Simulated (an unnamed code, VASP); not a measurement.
# Zn (Zinc) in two plane-wave programs

Aim: how closely do two programs agree when they are given the same cell, functional and k mesh? The cell comes out of the VASP series on this material, whose earlier steps may have relaxed, scaled or displaced it; both programs get it as it stands.

Program: the unnamed code. Level of theory: plane waves, with VASP 6.6.1 beside it; band structure at r2SCAN. Results are calculated unless marked as measured.

This is not the structure that Zn takes at ambient pressure and room temperature (hexagonal, No. 194); it is a model or a phase of other conditions.

### Step 1. The structure

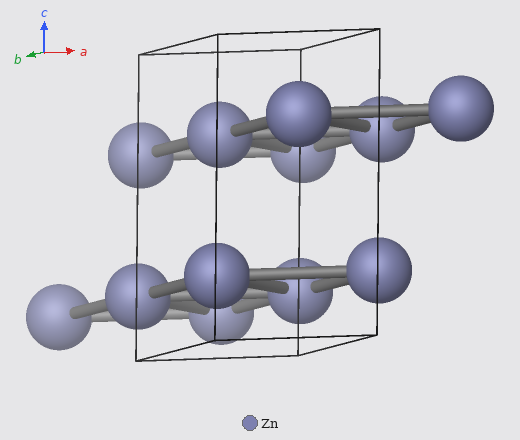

Start, viewed from a free direction; zinc blue. 2×3×1 cells are drawn.

Structure file:

```cif
data_structure
_symmetry_space_group_name_H-M 'P-1'
_symmetry_Int_Tables_number 2
_cell_length_a 2.6327
_cell_length_b 2.6483
_cell_length_c 5.0122
_cell_angle_alpha 88.860
_cell_angle_beta 87.559
_cell_angle_gamma 60.611
_cell_volume 30.42
loop_
_atom_site_label
_atom_site_type_symbol
_atom_site_symmetry_multiplicity
_atom_site_Wyckoff_symbol
_atom_site_fract_x
_atom_site_fract_y
_atom_site_fract_z
_atom_site_occupancy
Zn1 Zn 2 i 0.66667 0.66667 0.75000 1
```

### Step 2. The unnamed code: band structure, r2SCAN

The unnamed code runs on its default PAW (the set named soft_2) files.

Levels along a path test the potential and the projectors away from the mesh points.

Input file input.yaml:

```yaml
crystal:
  lattice:
    - [2.632043, 0.009575, 0.056786]
    - [-1.307729, 2.302787, -0.026783]
    - [0.105412, 0.00345, 5.011061]
  atoms:
    - { symbol: Zn, position: [0.3333333333, 0.6666666667, 0.25] }
    - { symbol: Zn, position: [0.6666666667, 0.3333333333, 0.75] }
hamiltonian:
  xc: r2scan
  pseudopotentials: { kind: paw }
kpoints:
  mp_grid: { grid: [17, 17, 8] }
  band_path:
    path:
      - [0.0, -0.5, 0.0]
      - [0.0, -0.4, 0.0]
      - [0.0, -0.26667, 0.0]
      - [0.0, -0.13333, 0.0]
      - [0.0, 0.0, 0.0]
      - [0.0, 0.0, -0.1]
      - [0.0, 0.0, -0.2]
      - [0.0, 0.0, -0.33333]
      - [0.0, 0.0, -0.46667]
      - [0.0, -0.43333, -0.43333]
      - [0.0, -0.3, -0.3]
      - [0.0, -0.16667, -0.16667]
      - [0.0, -0.06667, -0.06667]
      - [0.03333, 0.0, 0.03333]
      - [0.16667, 0.0, 0.16667]
      - [0.3, 0.0, 0.3]
      - [0.43333, 0.0, 0.43333]
      - [0.46667, -0.46667, 0.46667]
      - [0.36667, -0.36667, 0.36667]
      - [0.23333, -0.23333, 0.23333]
      - [0.1, -0.1, 0.1]
      - [0.0, 0.0, 0.0]
      - [0.13333, 0.0, 0.0]
      - [0.26667, 0.0, 0.0]
      - [0.36667, 0.0, 0.0]
      - [0.5, 0.0, 0.0]
      - [0.4, -0.4, 0.0]
      - [0.26667, -0.26667, 0.0]
      - [0.13333, -0.13333, 0.0]
      - [0.0, 0.0, 0.0]
    npoints: 1
scf:
  occupations: { method: fermi_dirac, width: 0.05 }
  n_extra_bands: 7
output:
  forces: true
  stress: true
  eigenvalues: true
```

Launch:

```
dft run input.yaml --threads 2 --pin off --max-ram 4608MiB --backend cpu --events-out ev --progress --plain --runs-dir out
```

Numbers of over 12 decimals in the logs are rounded to 6 here.

The log of the run:

```text
scf.n_extra_bands = 7 over 12 filled bands (N_el = 24.0): the run solves 19 bands
Engine: dft, aarch64-unknown-linux-gnu
Pseudopotentials: kind: paw
Pseudopotential: Zn, paw, valence charge 12, recommended cutoff 500 eV (meta_gga), Zn.paw
Functional definition: r2SCAN
  parameter k0 = 0.174
  parameter k1 = 0.065
  parameter a1 = 4.9479
  exchange = r2scan_x(k0 = k0, k1 = k1, a1 = a1)
  correlation = r2scan_c
Crystal: 2 atoms, lattice volume = 30.421 Å³
Basis set: ecut = 500 eV, 771 PW (Γ), exchange–correlation on 80×80×160 points (64 copies of the dense FFT grid, shifted against one another)
Bands: 19, of which v1, the nominal top of the filled ones, is band 12 counted from 1 (11 counted from 0)
Symmetry: 2 space group operations
Space group: P-1 (ITA 2), of the structure as read, at distance tolerance 3.1e-5 Å
k-points: 1157 of 2312
Non-local potential: Zn, projectors of the file, l = 0: 2, l = 1: 2, l = 2: 3, l = 3: 1
PAW form: soft (Blöchl's): semilocal exchange-correlation on the pseudo side does not see the compensation charge
PAW frozen core: Zn, regenerated for the run's functional (the file was generated under x = pbe(κ = 0.804, μ = 0.219515), c = pbe(β = 0.066725))
PAW one-centre angular grid: Zn, 590 points (default); XC on 261 of its mesh's 2673 points in the sphere
Initial density: superposition of atomic densities (neutral atoms: chi_scale 0, normalization atom), corrected by the library's trained network
Initial wavefunctions: pseudopotential atomic-orbital guess
Functional: x = r2scan, c = r2scan; τ floored in thin density (d = 2e-4 eV/Å³)
SCF iter   1: F=—  HF=-6651.326385 eV  |F-HF|=—  |Δ(HF+E_count)|=         —  Δρ=2.27e-2  dr2=7.68e-2  dr2_τ=2.08e-3  ethr=1.77e-3  ⟨swp⟩=5.2  Hψ=112130  notcnv=0  defer=354
preconditioner: auto → none  [metal: Δε(μ)=0.007 eV  Ē_g=17.115 eV  σ=0.050 eV  W_gap=0.03  n_scr=4 (ndim 8)  ℏωp=33.0 eV  f_vac=0.000  D(μ)=0.57/eV (n_scr^D=2)  sad-step TF]
SCF iter   2: F=—  HF=-6651.312625 eV  |F-HF|=—  |Δ(HF+E_count)|=   1.38e-2  Δρ=1.28e-3  dr2=2.92e-4  dr2_τ=3.54e-4  ethr=3.20e-4  ⟨swp⟩=2.8  Hψ=53608  notcnv=0  defer=1861
SCF iter   3: F=—  HF=-6651.309283 eV  |F-HF|=—  |Δ(HF+E_count)|=   3.34e-3  Δρ=2.67e-3  dr2=1.14e-3  dr2_τ=3.27e-6  ethr=1.22e-6  ⟨swp⟩=3.4  Hψ=51248  notcnv=0  defer=1861
SCF iter   4: F=—  HF=-6651.308862 eV  |F-HF|=—  |Δ(HF+E_count)|=   4.21e-4  Δρ=2.01e-4  dr2=4.60e-6  dr2_τ=1.96e-7  ethr=1.22e-6  ⟨swp⟩=2.0  Hψ=34035  notcnv=0  defer=1861
SCF iter   5: F=—  HF=-6651.308876 eV  |F-HF|=—  |Δ(HF+E_count)|=   1.46e-5  Δρ=5.87e-5  dr2=8.10e-7  dr2_τ=5.79e-9  ethr=1.92e-8  ⟨swp⟩=2.0  Hψ=34365  notcnv=0  defer=1861
SCF iter   6: F=—  HF=-6651.308877 eV  |F-HF|=—  |Δ(HF+E_count)|=   1.16e-6  Δρ=2.13e-5  dr2=3.82e-7  dr2_τ=3.76e-9  ethr=3.37e-9  ⟨swp⟩=2.0  Hψ=34046  notcnv=0  defer=1861
SCF iter   7: F=-6651.308877 eV  HF=-6651.308877 eV  |F-HF|=1.02e-8  |Δ(HF+E_count)|=   8.00e-8  Δρ=9.77e-6  dr2=2.59e-8  dr2_τ=1.73e-10  ethr=4.17e-10  ⟨swp⟩=7.8  Hψ=106548  notcnv=0
SCF 1 converged in 7 iterations: F = -6651.308877 eV  dr2 = 2.59e-8
  greatest PAW one-centre occupation: 0.981 electrons in one spin orbital (limit 2), on the Zn atom at site 1 (counted from 0), in its partial waves of l = 2
NSCF: frozen V_eff on 30 k-points
SCF converged after 7 iterations
Free energy (F): -6651.308877 eV
Harris-Foulkes:  -6651.308877 eV  (|F-HF|=1.02e-8)
Internal energy: -6651.304353 eV  (E = F + TS)
E sigma→0 (E₀):  -6651.306615 eV
Entropy (-TS):   -0.004525 eV (-2.262 meV/atom)
Fermi energy:    10.891110 eV
--- Per-component energies (eV) ---
  E_band       = 87.060839
  E_kinetic    = 260.604459
  E_local      = -3088.080467  (includes V_loc(G=0)·N_el)
  E_nonlocal   = 1227.476897
  E_hartree    = 1298.842076
  E_xc         = -248.805068
  E_vxc        = -109.046742  (∫ρ·V_xc dr)
  E_paw        = -3692.482620  (= ΣΔE_a)
  E_vpaw       = -807.931874  (= ΣTr[D̂ρ^β])
  E_aug_tail   = -0.000070  (compensation charges beyond the density's cutoff)
  E_vtau       = 6.358167  (kinetic-family band-sum trace: ∫τ·v_τ [+ j·A + Jᵃ·Aᵃ] dr)
  E_ewald      = -2408.494323
  E_core_change = -0.365237  (= ΣΔE_core)
  E_smearing   = -0.004525  (= −TS)
  E_closure    = 0.000000  (closes the sum)
  Σ components = -6651.308877   (vs F -6651.308877, Δ=0.00e0)
--- Forces (eV/Å), atoms counted from 1 ---
  atom   1  Zn     0.00038400     0.00602404     0.00012270
  atom   2  Zn    -0.00038400    -0.00602404    -0.00012270
  max |Σ_I F_I| component: 0.00e0 eV/Å
--- Stress (GPa, compression-positive) ---
       -3.923845      -0.259451      -1.308163
       -0.259451      -4.574786      -0.091727
       -1.308164      -0.091727      -3.152961
  P = ⅓ Tr σ = -3.8839 GPa (-38.839 kbar)
--- Band table (eV; the first three rows and the last of 1157) ---
  k-point 0: bands = [... 8 lower, 3.3492, 3.5261, 3.5338, 7.0397, 7.5629, 24.5351, 28.2343, 29.4404, ... 3 higher]
  k-point 1: bands = [... 8 lower, 3.3581, 3.5214, 3.5291, 5.7589, 9.0578, 22.9266, 29.5057, 29.8350, ... 3 higher]
  k-point 2: bands = [... 8 lower, 3.3817, 3.5074, 3.5153, 4.4942, 10.9797, 20.3728, 29.7908, 30.1678, ... 3 higher]
  k-point 1156: bands = [... 8 lower, 3.6755, 3.7149, 6.8977, 10.0498, 11.7487, 14.9900, 16.6030, 18.3884, ... 3 higher]
```

It took 90 s on 2 threads of Arm Neoverse N1, shared host; peak memory 0.93 GiB; 3 min of CPU time.

### Step 3. VASP: band structure, r2SCAN

The same cell, functional, mesh and smearing now go to VASP, with its own data sets and cutoff.

Lines of VASP's logs that name or quote its potential files are left out.

Input file INCAR:

```
SYSTEM = Zn
PREC = Accurate
ENCUT = 400
EDIFF = 1E-06
NELM = 100
ISMEAR = -1
SIGMA = 0.05
LREAL = .FALSE.
ALGO = Normal
METAGGA = R2SCAN
LASPH = .TRUE.
NBANDS = 24
LORBIT = 11
LWAVE = .FALSE.
LCHARG = .FALSE.
KPAR = 2
```

Input file POSCAR:

```
Zn
1.0
    2.6320430000      0.0095750000      0.0567860000
   -1.3077290000      2.3027870000     -0.0267830000
    0.1054120000      0.0034500000      5.0110610000
Zn
2
Direct
    0.3333333333      0.6666666667      0.2500000000
    0.6666666667      0.3333333333      0.7500000000
```

Input file KPOINTS:

```
Automatic mesh
0
Gamma
17 17 8
0 0 0
```

Input file KPOINTS_OPT:

```
Line mode
16
Line-mode
Reciprocal
  0.00000000  -0.50000000   0.00000000 X
  0.00000000   0.00000000   0.00000000 GAMMA

  0.00000000   0.00000000   0.00000000 GAMMA
  0.00000000   0.00000000  -0.50000000 Y

  0.00000000  -0.50000000  -0.50000000 L
  0.00000000   0.00000000   0.00000000 GAMMA

  0.00000000   0.00000000   0.00000000 GAMMA
  0.50000000   0.00000000   0.50000000 Z

  0.50000000  -0.50000000   0.50000000 N
  0.00000000   0.00000000   0.00000000 GAMMA

  0.00000000   0.00000000   0.00000000 GAMMA
  0.50000000   0.00000000   0.00000000 M

  0.50000000  -0.50000000   0.00000000 R
  0.00000000   0.00000000   0.00000000 GAMMA
```

Potentials, in the order of the species: Zn (PBE family, release 64).

Launch:

```
mpirun -np 2 vasp_std
```

The log of the run:

```text
[banner, memory and clock lines left out]
running    2 mpi-ranks, on    1 nodes
 distrk:  each k-point on    1 cores,    2 groups
 distr:  one band on    1 cores,    1 groups

 POSCAR found type information on POSCAR Zn
 POSCAR found :  1 types and       2 ions
|                                                                             |
|               ----> ADVICE to this user running VASP <----                  |
|                                                                             |
|     You enforced a specific xc type in the INCAR file but a different       |
|     [... a line on the potential file left out ...]
|     I HOPE YOU KNOW WHAT YOU ARE DOING!                                     |
|                                                                             |

 LDA part: xc-table for (None), standard interpolation
 POSCAR, INCAR and KPOINTS ok, starting setup
 FFT: planning ... GRIDC
 FFT: planning ... GRID_SOFT
 FFT: planning ... GRID
 WAVECAR not read
 entering main loop
       N       E                     dE             d eps       ncg     rms          rms(c)
DAV:   1     0.101162416652E+03    0.10116E+03   -0.99912E+03 59872   0.138E+03
DAV:   2    -0.128874730156E+02   -0.11405E+03   -0.10692E+03 58600   0.255E+02
DAV:   3    -0.207793355518E+02   -0.78919E+01   -0.78647E+01 64040   0.677E+01
DAV:   4    -0.208295956996E+02   -0.50260E-01   -0.50255E-01 61800   0.588E+00
DAV:   5    -0.208296552693E+02   -0.59570E-04   -0.59570E-04 65168   0.182E-01    0.405E+00
DAV:   6    -0.177621900658E+02    0.30675E+01   -0.14508E+00 65120   0.224E+01    0.403E+00
DAV:   7    -0.177431936247E+02    0.18996E-01   -0.80743E-02 65792   0.517E+00    0.235E+00
DAV:   8    -0.177648501941E+02   -0.21657E-01   -0.49189E-02 64656   0.296E+00    0.422E-01
DAV:   9    -0.177628841574E+02    0.19660E-02   -0.15939E-02 59568   0.242E+00    0.160E-01
DAV:  10    -0.177626974322E+02    0.18673E-03   -0.79268E-04 59120   0.324E-01    0.102E-01
DAV:  11    -0.177624212280E+02    0.27620E-03   -0.56278E-04 68512   0.439E-01    0.403E-03
DAV:  12    -0.177624233740E+02   -0.21460E-05   -0.33502E-05 57152   0.512E-02    0.135E-02
DAV:  13    -0.177624238692E+02   -0.49513E-06   -0.67727E-06 69488   0.475E-02
   1 F= -.17762424E+02 E0= -.17760154E+02  d E =-.454067E-02
 Start KPOINTS_OPT (optional k-point list driver)
k-point batch [1-112\112]
       N       E                     dE             ncg
DAV:   1     0.295225332313E+05   -0.45554E+05     5744
DAV:   2     0.165614394453E+05   -0.12961E+05     5608
DAV:   3     0.156207729972E+05   -0.94067E+03     6432
DAV:   4     0.156143802253E+05   -0.63928E+01     5896
DAV:   5     0.156143721668E+05   -0.80585E-02     6464
DAV:   6     0.156143721471E+05   -0.19772E-04     5480
DAV:   7     0.156143721468E+05   -0.26034E-06     5048
```

Hardware: 2 MPI ranks of Intel Xeon 6975P-C (Granite Rapids), shared host.

OUTCAR, selected parts (step 3):

```text
ion  position               nearest neighbor table
   1  0.333  0.667  0.250-   2 2.88   2 2.89   2 2.94   2 2.94   2 2.98   2 2.98
   2  0.667  0.333  0.750-   1 2.88   1 2.89   1 2.94   1 2.94   1 2.98   1 2.98

  LATTYP: Found a triclinic cell.
 ALAT       =     2.6326729163
 B/A-ratio  =     1.0059507080
 C/A-ratio  =     1.9038334576
 COS(alpha) =     0.0198974226
 COS(beta)  =     0.0425936155
 COS(gamma) =     0.4907296625

 Subroutine GETGRP returns: Found  2 space group operations
 (whereof  2 operations were pure point group operations)

The static configuration has the point symmetry S_2 .

 Found   1157 irreducible k-points:

   k-points           NKPTS =   1157   k-points in BZ     NKDIM =   1157   number of bands    NBANDS=     24

   dimension x,y,z NGX =    18 NGY =   18 NGZ =   36
   dimension x,y,z NGXF=    36 NGYF=   36 NGZF=   72

   ENCUT  =  400.0 eV  29.40 Ry    5.42 a.u.   4.29  4.32  8.17*2*pi/ulx,y,z

   NELECT =      24.0000    total number of electrons

 k-points in reciprocal lattice and weights: Automatic mesh
   0.00000000  0.00000000  0.00000000       0.000
   0.05882353  0.00000000  0.00000000       0.001
   0.11764706  0.00000000  0.00000000       0.001
   0.17647059  0.00000000 -0.00000000       0.001
   0.23529412  0.00000000  0.00000000       0.001
   0.29411765  0.00000000 -0.00000000       0.001
   0.35294118 -0.00000000  0.00000000       0.001
   0.41176471  0.00000000 -0.00000000       0.001
   0.47058824  0.00000000  0.00000000       0.001
[...]
-0.11764706  0.47058824  0.50000000       0.001
  -0.05882353  0.47058824  0.50000000       0.001

 average (electrostatic) potential at core
       1 -42.4691       2 -42.4691

 E-fermi :   2.9643

 k-point     1 :       0.0000    0.0000    0.0000
  band No.  band energies     occupation
    ...
      9      -4.6046      2.00000
     10      -4.4280      2.00000
     11      -4.4201      2.00000
     12      -0.8852      2.00000
     13      -0.3693      2.00000
     14      16.7057      0.00000
     15      20.3830      0.00000
     16      21.5992      0.00000
     17      22.0184      0.00000
     18      23.1382      0.00000
    ...

 k-point     2 :       0.0588    0.0000    0.0000
  band No.  band energies     occupation
    ...
      9      -4.6192      2.00000
     10      -4.4862      2.00000
     11      -4.4227      2.00000
     12      -0.7223      2.00000
     13      -0.3027      2.00000
     14      16.8234      0.00000
     15      19.6418      0.00000
     16      20.4335      0.00000
     17      20.7150      0.00000
     18      22.3611      0.00000
    ...

 k-point     3 :       0.1176    0.0000    0.0000
  band No.  band energies     occupation
    ...
      9      -4.6474      2.00000
     10      -4.6109      2.00000
     11      -4.4217      2.00000
     12      -0.3189      2.00000
     13      -0.0436      2.00000
     14      16.7058      0.00000
     15      17.1621      0.00000
     16      19.1787      0.00000
     17      20.3236      0.00000
     18      21.2598      0.00000
    ...

  Total       -0.8437707     -1.0060042     -0.7852532     -0.0530687     -0.0160485     -0.2627996
  in kB      -44.4385241    -52.9828067    -41.3566050     -2.7949448     -0.8452207    -13.8407583
  external PRESSURE =     -46.2593119 kB  Pullay stress =       0.0000000 kB

  energy-cutoff  :      400.00
  volume of cell :       30.42
      direct lattice vectors                 reciprocal lattice vectors
     2.632043000  0.009575000  0.056786000     0.379325052  0.215320256 -0.008127673
    -1.307729000  2.302787000 -0.026783000    -0.001570783  0.433361286 -0.000265316
     0.105412000  0.003450000  5.011061000    -0.004306957 -0.000123818  0.199649222

 POSITION                                       TOTAL-FORCE (eV/Angst)
 -----------------------------------------------------------------------------------
      0.03188      1.53925      1.25384         0.000253      0.007305      0.000256
      1.39784      0.77657      3.78723        -0.000253     -0.007305     -0.000256
 -----------------------------------------------------------------------------------
    total drift:                                0.000000     -0.000000      0.000000

  FREE ENERGIE OF THE ION-ELECTRON SYSTEM (eV)
  ---------------------------------------------------
  free  energy   TOTEN  =       -17.7624238692 eV

  energy  without entropy=      -17.7578832039  energy(sigma->0) =      -17.76015354

 total charge
# of ion       s       p       d       tot
------------------------------------------
    1        0.585   0.462   9.729  10.777
    2        0.585   0.462   9.729  10.777
--------------------------------------------------
tot          1.171   0.925  19.458  21.553

[... 3 further parts left out ...]
```

The run ends at a pressure of -4.63 GPa, with forces up to 0.0073 eV/Å.

### Step 4. Comparison

Known differences besides the PAW data sets themselves: VASP keeps PBE cores, the unnamed code makes them for the functional; the cutoff is 500 eV in the unnamed code and 400 eV in VASP. Total energies have different zeros and are not compared.

Compared:

```
      quantity  unnamed  VASP  difference
pressure (GPa)   -3.88  -4.63       +0.74
```

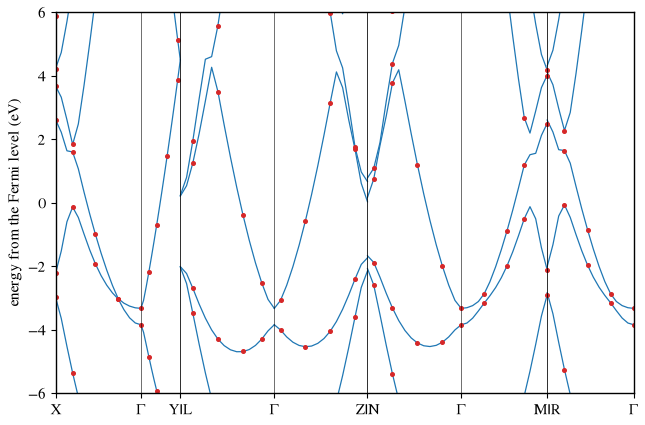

Bands from VASP (lines) and levels from the unnamed code (dots). Dots without a line are higher empty bands that the VASP plot leaves out.

Levels from 3 eV below to 2 eV above the Fermi level differ by 4 meV r.m.s. and 8 meV at most; each VASP level is matched to the nearest of the unnamed code, which flatters the figure a little.

### Step 5. Further runs

An all-electron run, which needs no data sets, serves as referee.

```
                              run  r.m.s. difference of levels near the Fermi level (meV)
                         as above                                                     4.0
The unnamed code's all-electron LAPW method                                                     4.9
```

The further unnamed-code run took 4.9 min on 2 threads of Arm Neoverse N1, shared host.

### Step 6. Outcome

| Property | Result |
| --- | --- |
| r.m.s. difference of levels near the Fermi level (band structure, r2SCAN) | 4.0 meV |
| difference in pressure (band structure, r2SCAN) | 0.74 GPa |

The difference in pressure is 0.74 GPa (band structure, r2SCAN), within the 1 GPa picked in this series as the mark of a large difference. For band structure, r2SCAN: no further run halves the r.m.s. difference of levels near the Fermi level; only the unnamed code's side was varied. The all-electron run, which needs no data set, lies 4.9 meV from VASP, against 4.0 for the unnamed code's PAW result. How closely two codes agree says nothing of how well the functional describes the real material.

[Lines on the potential files, build, host, timing and source positions are cut from VASP's logs without a mark.]

[Logs are printed without paths, hosts, clocks, repeated set-up lines and the standing remarks that a program may print on its own settings, such as how far it seeks lower states.]

[Hosts, paths, dates, database ids (printed as entryN), source tags and the programs' standing remarks are cut or masked in the printed files.]
